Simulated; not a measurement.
# A sum rule for PbF₂

Fluorocronite (PbF₂), space group Fm3̄m (No. 225), with a = 5.927 Å. The response was computed with PBE, for independent particles, on a mesh of 10 × 10 × 10 k-points with the bands interpolated in between, with Gaussian lines of 0.17 eV full width.

By the Kramers–Kronig relation, ε₂ at all energies fixes ε₁ at zero, which with the ions held still is ε∞.

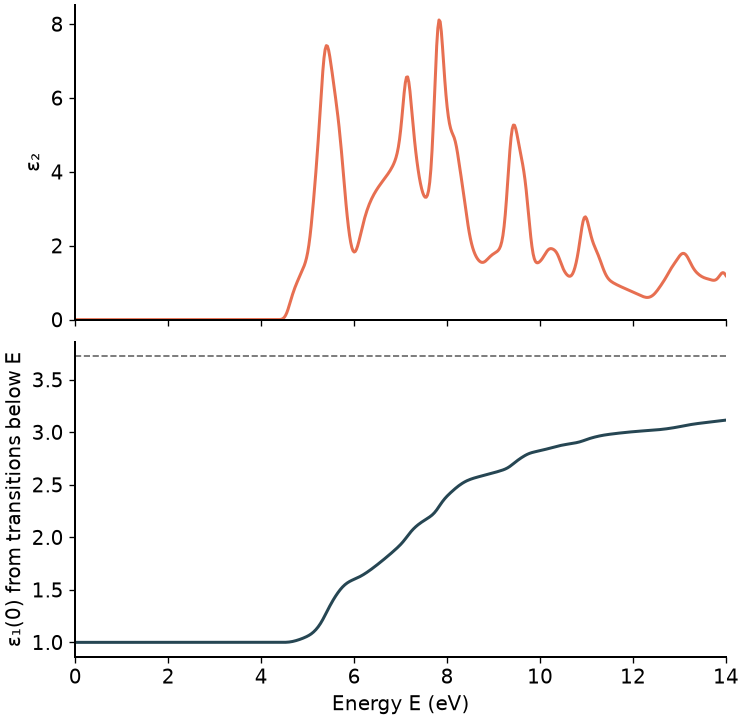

The lower curve adds up the transitions by ε₁(0) = 1 + (2/π) ∫ ε₂(E)/E dE, from zero to the energy on the axis. The dashed line marks where the run's own curve of ε₁ starts, 3.72. Half of what exceeds 1 is reached at 7.9 eV; transitions above 10 eV add 0.90. The integral ends at 3.12; the missing 0.61 belongs to transitions beyond the plot. Weighted with E instead of 1/E, the same integral counts electrons: up to 14 eV it comes to 5.0 electrons for each PbF₂.

Local fields, left out here, as a rule lower ε∞. The attraction between electron and hole is left out; with a gap this wide it binds excitons that shape the first part of a measured spectrum. PBE as a rule gives too small a gap, and with it too large a dielectric constant. Spin–orbit coupling, sizeable for Pb, isn't included.

Measured cost: 7.2 s on 4 threads of Arm Neoverse V2, shared host (SCF, optical response and bands, PBE, PbF2, 3 atoms, k-mesh 7×7×7, cutoff 420 eV, dense mesh 10×10×10).
